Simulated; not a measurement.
# Bi on the Al site in AlAs: how the atoms around it move

Bi on the Al site in AlAs, a crystal with space group F4̄3m: charge state −1, in a supercell of 54 atoms whose total spin moment was set to 1 μB. The atoms were relaxed with r²SCAN.

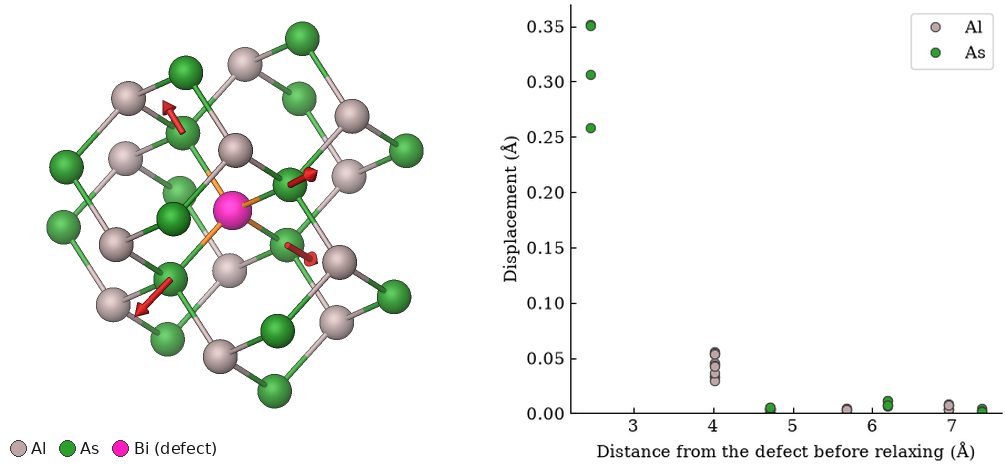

Left: the surroundings of the defect before relaxing, with arrows 4 times as long as the displacements. Right: how far each other atom moves.

The nearest neighbours of the Bi atom are four As. Their distance from it grows from 2.46 to 2.78 Å on average. The largest displacement of another atom is 0.35 Å; beyond 6.0 Å, half the shortest distance between a defect and its periodic image, no atom moves by more than 0.02 Å.

Measured cost: 41 min on 4 threads of Arm Neoverse V1, shared host (relaxation of atoms, r2SCAN, spin-polarised, Al26BiAs27, 54 atoms, charge -1, k-mesh 2×2×2, cutoff 500 eV).
